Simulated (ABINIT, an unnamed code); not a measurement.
# Aluminum: vibrational entropy S against temperature, fitted and tested on a withheld row

System: Aluminum, 1 Al in the cell, space group Fm-3m. Cell as run: a = 2.856, b = 2.856, c = 2.856 Å, angles 60.0, 60.0, 60.0°, 1 atoms.

Method: DFT PBE, scalar-relativistic, plane waves, PseudoDojo norm-conserving pseudopotentials (ABINIT 10.8.3). Settings shared by all rows: cutoff 16 Ha, 12×12×12 k-mesh, nonlocal form Legendre, Gaussian occupations, smearing width 0.01 Ha, 6×6×6 q-mesh, DOS mesh 19×19×19. λ is 0.53 by tetrahedra on the dense mesh and 0.44 by the unnamed code's sums without a broadening; neither is converged in the meshes. These are harmonic frequencies at zero temperature: anharmonic shifts and linewidths and thermal expansion are left out. The cutoff lies under the value recommended for these files.

Harmonic thermodynamic functions per atom, summed over the density of states scaled to three modes an atom; melting is ignored.

Results; the value marked ? is withheld:

| temperature (K) | vibrational entropy S (J/mol-atom/K) |
| --- | --- |
| 0 | 0.00 |
| 50 | 1.19 |
| 100 | 6.63 |
| 200 | 18.43 |
| 300 | 27.26 |
| 400 | 33.97 |
| 500 | 39.31 |
| 600 | ? |
| 700 | 47.51 |
| 800 | 50.79 |
| 900 | 53.69 |
| 1000 | 56.30 |

Q: Fit the rows given and predict the vibrational entropy S at temperature = 600 K.

**Law.** At high temperature the harmonic entropy is S = 3R [ln(T/θ₀) + 1] + b/T², with kθ₀ the geometric mean of ħω, so S − 3R ln T is a straight line in 1/T² (3R = 24.943 J/(mol K), T in K). Only rows from 300 K up are used. In symbols, S − 3R ln T = c0 + c1 (10⁴/T²), with vibrational entropy S in J/mol-atom/K.

**Fit.** Least squares on 7 rows: the means are 0.0388556 for 10⁴/T² and -115.718 for S − 3R ln T; the sums about the means are Sxx = 0.00819644 and Sxy = 0.0806376. So c1 = Sxy/Sxx = 9.8381 and c0 = -115.718 − c1 × 0.0388556 = -116.1.

| temperature (K) | 10⁴/T² | S − 3R ln T | computed | fit | computed − fit |
| --- | --- | --- | --- | --- | --- |
| 300 | 0.11111 | -115.0117 | 27.26 | 27.265 | -0.005 |
| 400 | 0.0625 | -115.4775 | 33.97 | 33.962 | 0.008 |
| 500 | 0.04 | -115.7035 | 39.31 | 39.307 | 0.003 |
| 700 | 0.020408 | -115.8962 | 47.51 | 47.507 | 0.003 |
| 800 | 0.015625 | -115.9469 | 50.79 | 50.791 | -0.001 |
| 900 | 0.012346 | -115.9849 | 53.69 | 53.696 | -0.006 |
| 1000 | 0.01 | -116.0029 | 56.30 | 56.301 | -0.001 |

The intercept is 3R (1 − ln θ₀), so θ₀ = exp(1 − c0/3R) = 286 K, or 198 cm⁻¹.

**Prediction.** At temperature = 600 K, 10⁴/T² = 0.027778, the fit gives S − 3R ln T = -115.8267, so the law predicts 43.734 J/mol-atom/K. The computed value is 43.74 J/mol-atom/K, within one unit of its last digit of the prediction. The row lies between fitted rows, so this is an interpolation.

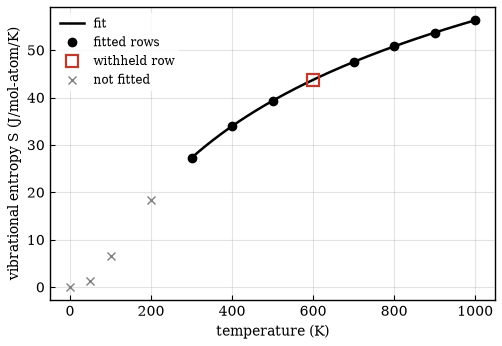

The rows, the fitted law and the withheld row.

Wall times in the study that this comes from, which may hold more runs than are used here (ABINIT, PBE, Al, 1 atom, k-mesh 12×12×12, cutoff 16 Ha), on shared hosts:

| run | q-mesh | hardware | wall time |
| --- | --- | --- | --- |
| single point | – | 4 MPI ranks of Intel Xeon Platinum 8375C at 2.90GHz (Ice Lake) | 2.5 s |
| phonons by linear response | 6×6×6 | 4 MPI ranks of Intel Xeon Platinum 8375C at 2.90GHz (Ice Lake) | 6.9 min |
| phonon density of states | 6×6×6 | 1 thread of Intel Xeon Platinum 8375C at 2.90GHz (Ice Lake) | 0.87 s |

Each time is that of one step. Some steps read the files of earlier runs, which need not all be listed here.

[Hosts, paths, dates, database ids (printed as entryN), source tags and the programs' standing remarks are cut or masked in the printed files.]
